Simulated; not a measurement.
# Charge states of Ba_Sc in ScF₃

Ba on a Sc site (Ba_Sc) in ScF₃ (R3̄c), in a supercell of 64 atoms, by PBEsol. Formation energies are given with chemical potentials of the pure elements. For Sc that is the Sc-rich limit. Other conditions shift all charge states alike, by an amount that depends on the compounds of Ba too. Each straight piece belongs to one charge state, whose charge is the slope; dots mark the transition levels.

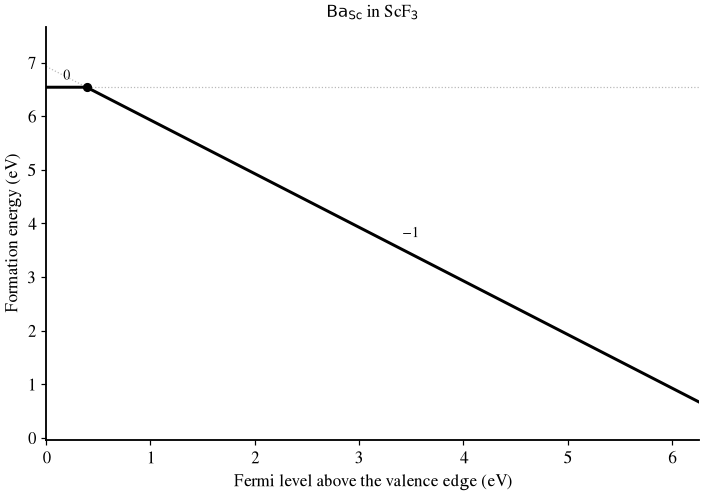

## Questions

1. Which charge state is the lowest with the Fermi level 5.0 eV above the valence edge, and what does the defect cost there?
2. Where is the level ε(0/−1)?
3. Does it act as a donor or an acceptor when the Fermi level is in the middle of the gap?

## Answers

1. −1, at 1.93 eV.
2. 0.39 eV above the valence edge, which is 5.88 eV below the conduction edge.
3. As an acceptor: it is negatively charged.

Charge states from 0 to −1 were run. Charged states carry corrections for the periodic images and the potential's zero, of up to 0.11 eV. The gap of 6.26 eV is that of PBEsol, which is as a rule too small; with a hybrid functional levels can move by an eV or more too. The chemical potential of Ba is that of the pure element; where a compound with the host's elements holds it more firmly, the true limit is lower, which raises all these energies alike and leaves the levels alone. The host's structure is taken as given; whether ScF₃ has it at room conditions isn't tested.

Values given without a source come from calculations.

Measured cost of this study's runs, whether or not they are used above, all on 4 threads of Arm Neoverse V2, shared host:

| run | level | formula | atoms | charge | k-mesh | cutoff | wall time |
| --- | --- | --- | --- | --- | --- | --- | --- |
| cell relaxation | PBEsol | ScF3 | 8 | 0 | 6×6×6 | 420 eV | 18 s |
| DFPT phonons | PBEsol | ScF3 | 8 | 0 | 5×5×5 | 420 eV | 75 s |
| relaxation of atoms | PBEsol | BaSc15F48 | 64 | -1 | 1×1×1 | 420 eV | 84 s |
| relaxation of atoms | PBEsol, spin-polarised | BaSc15F48 | 64 | 0 | 1×1×1 | 420 eV | 4.8 min |
| relaxation of atoms and bands | PBEsol | ScF3 | 8 | 0 | 2×2×2 | 420 eV | 3.9 s |
| SCF, from a saved state | PBEsol | BaSc15F48 | 64 | -1 | 2×2×2 | 420 eV | 1.8 min |
| SCF and fields at the nuclei, from a saved state | PBEsol, spin-polarised | BaSc15F48 | 64 | 0 | 2×2×2 | 420 eV | 4.6 min |
| SCF and bands | PBEsol | ScF3 | 8 | 0 | 4×4×4 | 420 eV | 4.1 s |
| place-levels (post-processing) | PBEsol | BaSc15F48 | 64 | 0 | – | – | 0.13 s |

Each time is that of one step. Some steps read the files of earlier runs, which need not all be listed here.
